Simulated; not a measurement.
# Zone-centre vibrations of ZnCdSeS

ZnCdSeS (space group P3m1, No. 156), with a = 4.011 Å and c = 6.722 Å. The modes were computed with PBEsol by linear response (a plane-wave cutoff of 420 eV and 12 × 12 × 6 k-points), at the computed lattice constants. Each line is drawn with a width of 10 cm⁻¹, chosen for the plot; the lines are those of transverse modes, and the longitudinal ones of polar modes lie higher.

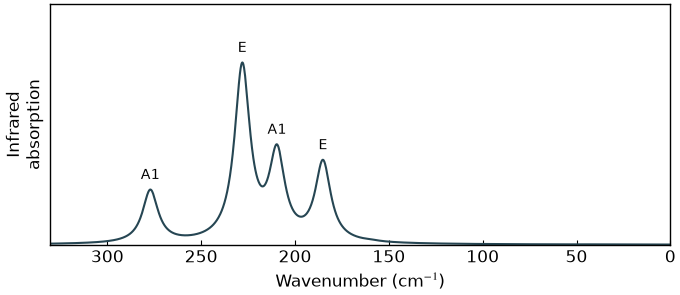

Of the 12 modes at the zone centre three are acoustic. The other 9 lie at six frequencies. The strongest infrared line is the E one at 228.1 cm⁻¹.

| frequency (cm⁻¹) | modes | symmetry | infrared (strongest = 100) |
| --- | --- | --- | --- |
| 44.8 | 2 | E | 0 |
| 159.5 | 1 | A1 | 0.4 |
| 185.1 | 2 | E | 45 |
| 209.6 | 1 | A1 | 49 |
| 228.1 | 2 | E | 100 |
| 277.1 | 1 | A1 | 30 |

Whether ZnCdSeS takes this structure at room conditions isn't tested here.

The run (DFPT phonons, PBEsol, ZnCdSeS, 4 atoms, k-mesh 12×12×6, cutoff 420 eV) took 6.1 min on 2 threads of Intel Xeon 6975P-C (Granite Rapids), shared host.
